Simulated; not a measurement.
# GaP: what the fields show

Input file:

```
crystal:
  lattice:
    - [3.6798010518, 0.0, 0.0]
    - [-1.8399005259, 3.1868011917, 0.0]
    - [0.0, 0.0, 6.8547333993]
  atoms:
    - { symbol: Ga, position: [0.6666666667, 0.3333333333, 0.5000601198] }
    - { symbol: Ga, position: [0.3333333333, 0.6666666667, 6.01198e-05] }
    - { symbol: P, position: [0.6666666667, 0.3333333333, 0.8739398802] }
    - { symbol: P, position: [0.3333333333, 0.6666666667, 0.3739398802] }
basis:
  ecutwfc: 420
kpoints:
  mp_grid: { grid: [9, 9, 4] }
hamiltonian:
  xc: pbesol
scf:
  occupations: { method: gaussian, width: 0.05 }
output:
  forces: true
  stress: true
  eigenvalues: true
  write_density: true
  write_potential: true
  elf: true
  volumetric_format: npy
```

Run with:

```sh
dft run input.yaml --threads 1 --pin off --max-ram 2048MiB --backend cpu --events-out ev --progress --plain --runs-dir out
```

Below, planes, directions and counts refer to the conventional cell (a = 3.68 Å, b = 3.68 Å, c = 6.85 Å, α = 90.00°, β = 90.00°, γ = 120.00°).

Space group P6₃mc; a structure from a database of computed crystals, not necessarily the ambient phase; changed on purpose from its base cell (shift of P3 along [0 0 1], its symmetry partners moved alike: +0.000 A in the relaxed cell; c/a of the conventional cell at fixed volume 1.8628); not relaxed (largest force 0.6 eV/Å).

The calculation used DFT PBEsol, scalar-relativistic, plane waves, PAW.

Core electrons are frozen (PAW), and the valence fields are smoothed inside the atomic spheres.

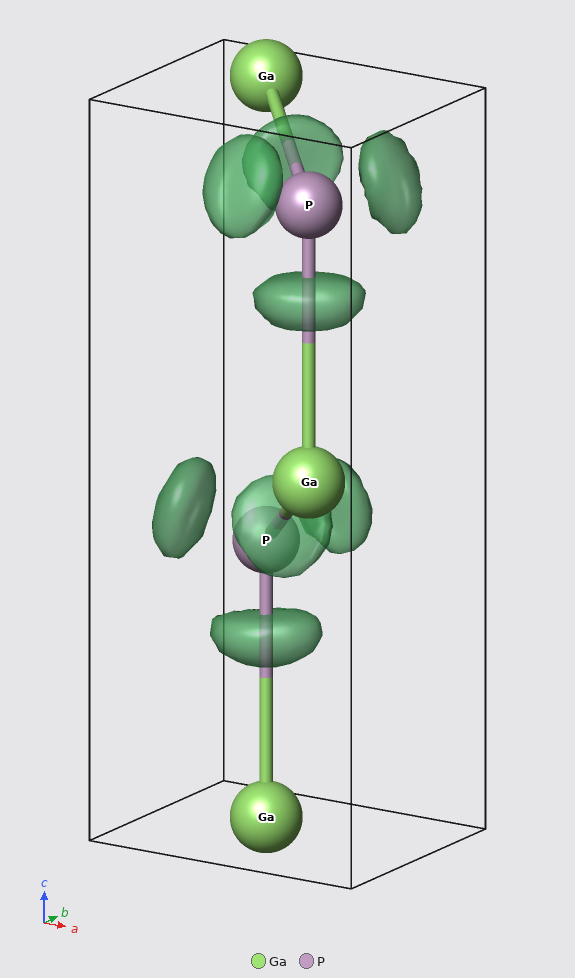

Figure 1. Isosurface of the ELF at 0.85 (green), seen slightly off an axis. Core shells and regions of very low density are left out. Sticks mark near contacts.

Describe the localisation domains.

Answer. The ELF exceeds this value in eight lobes of the valence shell of P pointing towards Ga (polar bonds), counted in one cell of 4 atoms. Regions shared between cells count once. Along the contacts the grid gives the following. Ga–P (2.29 Å): the ELF peaks at about 0.90 in the valence shell of P, 0.9 Å from its nucleus, and is about 0.75 at the midpoint. Ga–P (2.56 Å): the ELF peaks at about 0.90 in the valence shell of P, 0.9 Å from its nucleus, and is about 0.75 at the midpoint.

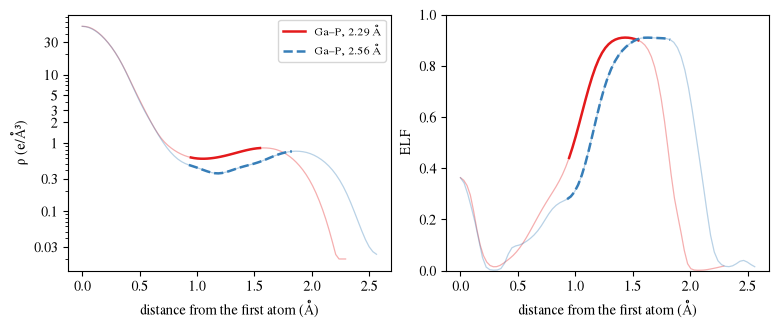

Figure 2. Valence pseudo-density and electron localisation function along straight lines between neighbouring atoms. Thin, pale parts lie inside the atomic spheres.

What can be read from the curves?

Answer. Ga–P (2.29 Å): ρ is about 0.61 e/Å³ halfway; the ELF peaks at about 0.90 in the valence shell of P, 0.9 Å from its nucleus, and is about 0.75 at the midpoint.
Ga–P (2.56 Å): ρ is about 0.39 e/Å³ halfway; the ELF peaks at about 0.90 in the valence shell of P, 0.9 Å from its nucleus, and is about 0.75 at the midpoint.

Metal or insulator at this level of theory?

Answer. It is gapped, with a Kohn–Sham gap of 0.68 eV on the k-point mesh, an upper bound to the gap of this method.

Run time: the PBEsol single point behind this (4 atoms in its input) took 4 s of wall time on one thread of Intel Xeon 6975P-C (Granite Rapids), with a peak memory of 0.4 GiB. The host was shared, and the program was a development build.
